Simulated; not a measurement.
**C2H5GeN: single points with varied inputs**

How do the results and run time of C2H5GeN respond when the settings are drawn wide?

Computed with an electronic-structure code, Gaussian basis. Level: the settings change from run to run.

## (1) The relaxed structure

The geometry comes from an earlier relaxation with PBE0-D4 in a triple-zeta def2 set; it is a stationary point, not always the lowest conformer.

SMILES `C1=[N][GeH2][CH2]1`, 9 atoms, charge 0, spin multiplicity 1.

Atoms are counted from 1 here; the program's logs count them from 0.

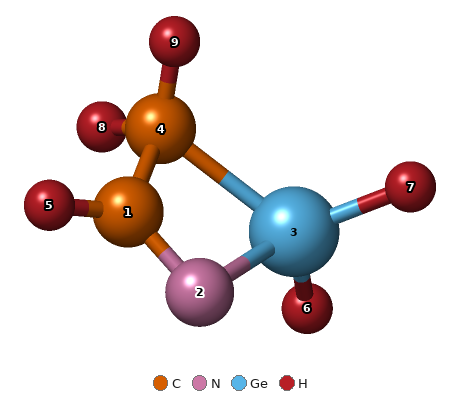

The structure; carbon orange, nitrogen pink, germanium blue, hydrogen red; atoms are numbered from 1 in the order of the file.

## (2) wPBEh/6-31G*

This run has charge -1, multiplicity 2, high accuracy.

Input file in.yaml:

```yaml
crystal:
  periodic: [false, false, false]
  atoms:
    - {symbol: C, position_ang: [-0.186793, -0.549715, -1.075063]}
    - {symbol: N, position_ang: [1.035909, -0.182485, -1.141527]}
    - {symbol: Ge, position_ang: [0.903932, 0.560555, 0.613007]}
    - {symbol: C, position_ang: [-0.885366, -0.197111, 0.218468]}
    - {symbol: H, position_ang: [-0.675603, -1.079484, -1.903385]}
    - {symbol: H, position_ang: [1.056471, 2.089143, 0.684061]}
    - {symbol: H, position_ang: [1.776040, -0.127037, 1.676749]}
    - {symbol: H, position_ang: [-1.720495, 0.497355, 0.107037]}
    - {symbol: H, position_ang: [-1.215593, -1.057721, 0.803652]}
basis:
  gaussian: {orbitals: "6-31G*"}
total_charge: -1
magnetization: {spin_polarized: true, initial_magnetization: 1}
hamiltonian: {xc: {name: wPBEh}}
accuracy: high
```

Started as:

```
$ dft run in.yaml --threads 2 --pin off --events-out ev --progress --plain --max-ram 4352MiB
```

The program printed:

```text
Functional definition: wPBEh
  name "wPBEh"
  cite "Heyd, Scuseria & Ernzerhof, J. Chem. Phys. 118, 8207 (2003) doi:10.1063/1.1564060"
  cite "Krukau, Vydrov, Izmaylov & Scuseria, J. Chem. Phys. 125, 224106 (2006) doi:10.1063/1.2404663"
  cite "Heyd & Scuseria, J. Chem. Phys. 120, 7274 (2004) doi:10.1063/1.1668634"
  cite "Ernzerhof & Perdew, J. Chem. Phys. 109, 3313 (1998) doi:10.1063/1.476928"
  cite "Perdew, Burke & Ernzerhof, Phys. Rev. Lett. 77, 3865 (1996) doi:10.1103/PhysRevLett.77.3865"
  parent pbe
  parameter a = 0.25
  parameter omega = 0.11/bohr
  exchange = wpbe_x - a*pbe_x_sr(omega) + a*exact_x_sr(omega)
  correlation = pbe_c
2018 factors; integrals over basis functions are off by at most 4.6e-9 eV
97 factors; integrals over basis functions are off by at most 2.1e-9 eV
mean field evaluation 1: about -60136.8664 eV, gradient 3.1e1 eV
mean field evaluation 2: about -60112.3180 eV, gradient 7.3e1 eV
mean field evaluation 4: about -60139.4776 eV, gradient 1.7e1 eV
mean field evaluation 8: about -60141.2623 eV, gradient 4.6e-1 eV
mean field evaluation 16: about -60141.4294 eV, gradient 1.1e-2 eV
mean field evaluation 32: about -60141.4294 eV, gradient 1.2e-5 eV
mean field -60141.42935155 eV, -2210.1567633446 hartree, gradient 9.5e-8 eV, S^2 0.752124; 3 other end points of the search recorded, 0 dependent functions left out
reference -60141.42935584 eV, -2210.1567635022 hartree; 29, 28 occupied and 61, 62 virtual orbitals, 2018 factors
Total energy: -60141.42935584 eV, -2210.1567635022 hartree
```

Run time: 25 s. Hardware: 2 threads of Arm Neoverse V1, shared host; peak memory 0.53 GiB.

⟨S²⟩ 0.752.

## (3) RPA/x2c-TZVPPall

Options: finite nuclei, correlated electrons set to all.

Edit in.yaml of step 2 so:

```diff
@@ -13,6 +13,4 @@
 basis:
-  gaussian: {orbitals: "6-31G*"}
-total_charge: -1
-magnetization: {spin_polarized: true, initial_magnetization: 1}
-hamiltonian: {xc: {name: wPBEh}}
-accuracy: high
+  gaussian: {orbitals: x2c-TZVPPall, nuclear_model: gaussian}
+hamiltonian: {xc: {name: HSE06}}
+correlation: {method: rpa, electrons: all}
```

The command is unchanged.

The program printed, cut to the lines that bear on the results:

```text
Functional definition: HSE06
  name "HSE06"
  cite "Heyd, Scuseria & Ernzerhof, J. Chem. Phys. 118, 8207 (2003) doi:10.1063/1.1564060"
  cite "Krukau, Vydrov, Izmaylov & Scuseria, J. Chem. Phys. 125, 224106 (2006) doi:10.1063/1.2404663"
  cite "Heyd & Scuseria, J. Chem. Phys. 120, 7274 (2004) doi:10.1063/1.1668634"
  cite "Ernzerhof & Perdew, J. Chem. Phys. 109, 3313 (1998) doi:10.1063/1.476928"
  cite "Perdew, Burke & Ernzerhof, Phys. Rev. Lett. 77, 3865 (1996) doi:10.1103/PhysRevLett.77.3865"
  parent pbe
[...]
  # The whole range is PBE's own exchange, as in plane waves. The composition of these papers is wPBEh.
[...]
1277 factors; integrals over basis functions are off by at most 9.3e-4 eV
104 factors; integrals over basis functions are off by at most 4.2e-7 eV
[...]
mean field -60746.56678211 eV, -2232.3951537409 hartree, gradient 3.1e-6 eV, S^2 0.000000; 0 other end points of the search recorded, 0 dependent functions left out
reference -60687.09136929 eV, -2230.2094726333 hartree; 28, 28 occupied and 183, 183 virtual orbitals, 1277 factors
Total energy: -60726.11694092 eV, -2231.6436359384 hartree
Relativity: scalar
```

Wall time 12 s (2 threads of Arm Neoverse V1, shared host); peak memory 0.54 GiB.

## (4) B97M-V/def2-TZVPP

This run has unrestricted orbitals, density fitting with def2-universal-jkfit, the search for lower states set to off.

Edit in.yaml of step 3 so:

```diff
@@ -13,4 +13,6 @@
 basis:
-  gaussian: {orbitals: x2c-TZVPPall, nuclear_model: gaussian}
-hamiltonian: {xc: {name: HSE06}}
-correlation: {method: rpa, electrons: all}
+  gaussian: {orbitals: def2-TZVPP, fitting: {mean_field: def2-universal-jkfit}}
+magnetization: {spin_polarized: true, initial_magnetization: 0}
+hamiltonian: {xc: {name: B97M-V}}
+scf: {lower_state_search: off}
+output: {forces: true}
```

The command is unchanged.

The program printed, cut to the lines that bear on the results:

```text
Functional definition: B97M-V
  name "B97M-V"
  cite "Mardirossian & Head-Gordon, J. Chem. Phys. 142, 074111 (2015) doi:10.1063/1.4907719"
  cite "Becke, J. Chem. Phys. 107, 8554 (1997) doi:10.1063/1.475007"
  cite "Vydrov & Van Voorhis, J. Chem. Phys. 133, 244103 (2010) doi:10.1063/1.3521275"
  # Of w^i u^j: cxij and so on, Table III.
[...]
  gx(w, u) = cx00 + cx01*u + cx02*u^2 + (cx10 + cx11*u)*w
  gss(w, u) = css00 + css02*u^2 + css10*w + (css32*w^3 + css42*w^4)*u^2
  gos(w, u) = cos00 + cos01*u + cos03*u^3 + cos10*w + cos32*w^3*u^2
[...]
      + integral(e_c_pw_mod_opposite_spin*gos(b97_w_opposite, b97_u_opposite)) + vv10(b, c)
[...]
583 factors; integrals over basis functions are off by at most 1.1e0 eV
[...]
mean field -60153.09441665 eV, -2210.5854465800 hartree, gradient 4.0e-6 eV, S^2 0.000000; 0 other end points of the search recorded, 0 dependent functions left out
[...]
Atom 0 at    -0.186793    -0.549715    -1.075063 Å, force    -0.026409     0.019044     0.062071 eV/Å
Atom 1 at     1.035909    -0.182485    -1.141527 Å, force     0.006158    -0.029658    -0.070572 eV/Å
Atom 2 at     0.903932     0.560555     0.613007 Å, force    -0.087477    -0.056619    -0.063347 eV/Å
Atom 3 at    -0.885366    -0.197111     0.218468 Å, force    -0.108442    -0.034547     0.001483 eV/Å
Atom 4 at    -0.675603    -1.079484    -1.903385 Å, force     0.065021     0.080643     0.132725 eV/Å
Atom 5 at     1.056471     2.089143     0.684061 Å, force     0.009074     0.001159     0.009250 eV/Å
Atom 6 at     1.776040    -0.127037     1.676749 Å, force     0.006071     0.010212     0.005140 eV/Å
Atom 7 at    -1.720495     0.497355     0.107037 Å, force     0.116920    -0.145689     0.029167 eV/Å
Atom 8 at    -1.215593    -1.057721     0.803652 Å, force     0.019086     0.155456    -0.105916 eV/Å
Dipole moment:    -0.367201     0.027040     0.326568 e Å
Checks for a lower state left out: stability, starts, cluster_reference, orbital_swaps, neighbouring_geometries, increment
```

It took 12 s on 2 threads of Arm Neoverse V1, shared host.

Largest force 0.189 eV/Å, dipole 2.36 D, ⟨S²⟩ 0.000.

## (5) r2SCAN0/def2-TZVP

Options: atoms shaken by 0.08 Å, a point charge of -1.00 e beside it.

Input file in.yaml:

```yaml
crystal:
  periodic: [false, false, false]
  atoms:
    - {symbol: C, position_ang: [-0.158668, -0.581270, -1.150353]}
    - {symbol: N, position_ang: [1.101721, -0.278802, -1.211315]}
    - {symbol: Ge, position_ang: [1.075477, 0.638751, 0.617178]}
    - {symbol: C, position_ang: [-0.843577, -0.195025, 0.163616]}
    - {symbol: H, position_ang: [-0.783378, -0.995477, -1.777747]}
    - {symbol: H, position_ang: [1.188935, 2.172560, 0.678804]}
    - {symbol: H, position_ang: [1.755093, -0.032808, 1.648124]}
    - {symbol: H, position_ang: [-1.720524, 0.649829, -0.007179]}
    - {symbol: H, position_ang: [-1.273531, -0.987675, 0.905352]}
basis:
  gaussian: {orbitals: def2-TZVP, point_charges: [{charge: -1.00, position_ang: [4.825, -0.418, -0.167]}]}
hamiltonian: {xc: {name: r2SCAN0}}
output: {forces: true}
```

Launched as before.

The program printed, cut to the lines that bear on the results:

```text
Functional definition: r2SCAN0
  name "r2SCAN0"
  cite "Bursch, Neugebauer, Ehlert & Grimme, J. Chem. Phys. 156, 134105 (2022) doi:10.1063/5.0086040"
  cite "Furness, Kaplan, Ning, Perdew & Sun, J. Phys. Chem. Lett. 11, 8208 (2020) doi:10.1021/acs.jpclett.0c02405"
  cite "Furness, Kaplan, Ning, Perdew & Sun, J. Phys. Chem. Lett. 11, 9248 (2020) doi:10.1021/acs.jpclett.0c03077"
  parent r2scan
[...]
1136 factors; their error is unknown
[...]
mean field -60158.96380500 eV, -2210.8011426236 hartree, gradient 4.6e-5 eV, S^2 0.000000; 0 other end points of the search recorded, 0 dependent functions left out
[...]
reference -60158.96381405 eV, -2210.8011429561 hartree; 28, 28 occupied and 143, 143 virtual orbitals, 1136 factors
Total energy: -60158.96381405 eV, -2210.8011429561 hartree
Atom 0 at    -0.158668    -0.581270    -1.150353 Å, force     3.951956     3.006198     5.728625 eV/Å
Atom 1 at     1.101721    -0.278802    -1.211315 Å, force    -1.965830     0.409963     0.582429 eV/Å
Atom 2 at     1.075477     0.638751     0.617178 Å, force    -2.668917    -0.786092    -3.953978 eV/Å
Atom 3 at    -0.843577    -0.195025     0.163616 Å, force    -1.222881     2.178079     1.209787 eV/Å
Atom 4 at    -0.783378    -0.995477    -1.777747 Å, force    -2.341389    -2.547273    -4.315887 eV/Å
Atom 5 at     1.188935     2.172560     0.678804 Å, force     0.010590    -0.210794    -0.182506 eV/Å
Atom 6 at     1.755093    -0.032808     1.648124 Å, force     1.462487    -1.200793     1.971651 eV/Å
Atom 7 at    -1.720524     0.649829    -0.007179 Å, force     2.074508    -2.186685     0.437327 eV/Å
Atom 8 at    -1.273531    -0.987675     0.905352 Å, force     0.822363     1.224348    -1.658573 eV/Å
Dipole moment:     0.155630     0.107152     0.418553 e Å
```

Wall time 7 s (2 threads of Arm Neoverse V1, shared host).

Largest force 7.581 eV/Å, dipole 2.21 D.

## (6) rPW86-PBE/aug-cc-pVTZ

This run has density fitting with def2-universal-jkfit, a point charge of -1.00 e beside it, the search for lower states set to full.

Input file in.yaml:

```yaml
crystal:
  periodic: [false, false, false]
  atoms:
    - {symbol: C, position_ang: [-0.186793, -0.549715, -1.075063]}
    - {symbol: N, position_ang: [1.035909, -0.182485, -1.141527]}
    - {symbol: Ge, position_ang: [0.903932, 0.560555, 0.613007]}
    - {symbol: C, position_ang: [-0.885366, -0.197111, 0.218468]}
    - {symbol: H, position_ang: [-0.675603, -1.079484, -1.903385]}
    - {symbol: H, position_ang: [1.056471, 2.089143, 0.684061]}
    - {symbol: H, position_ang: [1.776040, -0.127037, 1.676749]}
    - {symbol: H, position_ang: [-1.720495, 0.497355, 0.107037]}
    - {symbol: H, position_ang: [-1.215593, -1.057721, 0.803652]}
basis:
  gaussian: {orbitals: aug-cc-pVTZ, fitting: {mean_field: def2-universal-jkfit}, point_charges: [{charge: -1.00, position_ang: [5.474, 0.109, 0.091]}]}
hamiltonian: {xc: {name: rPW86-PBE}}
scf: {lower_state_search: full}
output: {forces: true}
```

Launched as before.

The program printed, cut to the lines that bear on the results:

```text
Functional definition: rPW86-PBE
  name "rPW86-PBE"
  cite "Murray, Lee & Langreth, J. Chem. Theory Comput. 5, 2754 (2009) doi:10.1021/ct900365q"
  cite "Perdew, Burke & Ernzerhof, Phys. Rev. Lett. 77, 3865 (1996) doi:10.1103/PhysRevLett.77.3865"
  parent pbe
[...]
583 factors; integrals over basis functions are off by at most 1.1e0 eV
[...]
mean field -60194.86079051 eV, -2212.1203325092 hartree, gradient 5.1e-5 eV, S^2 0.000000; 0 other end points of the search recorded, 0 dependent functions left out
[...]
reference -60194.86095425 eV, -2212.1203385263 hartree; 28, 28 occupied and 284, 284 virtual orbitals, 583 factors
Total energy: -60194.86095425 eV, -2212.1203385263 hartree
Atom 0 at    -0.186793    -0.549715    -1.075063 Å, force    -0.479337    -0.225496    -0.162908 eV/Å
Atom 1 at     1.035909    -0.182485    -1.141527 Å, force     0.479522    -0.001180    -0.665752 eV/Å
Atom 2 at     0.903932     0.560555     0.613007 Å, force     0.986098     0.299904     0.664021 eV/Å
Atom 3 at    -0.885366    -0.197111     0.218468 Å, force    -0.543159    -0.115987     0.047832 eV/Å
Atom 4 at    -0.675603    -1.079484    -1.903385 Å, force    -0.096941    -0.108101    -0.128971 eV/Å
Atom 5 at     1.056471     2.089143     0.684061 Å, force    -0.071251     0.183070    -0.005189 eV/Å
Atom 6 at     1.776040    -0.127037     1.676749 Å, force    -0.016838    -0.039417     0.083485 eV/Å
Atom 7 at    -1.720495     0.497355     0.107037 Å, force    -0.134592     0.062556    -0.004120 eV/Å
Atom 8 at    -1.215593    -1.057721     0.803652 Å, force    -0.065166    -0.088028     0.087570 eV/Å
Dipole moment:    -0.042723     0.054316     0.372985 e Å
```

It took 19 s on 2 threads of Arm Neoverse V1, shared host; peak memory 0.68 GiB.

Largest force 1.226 eV/Å, dipole 1.82 D.

(Part 1 of 2 ends here.)
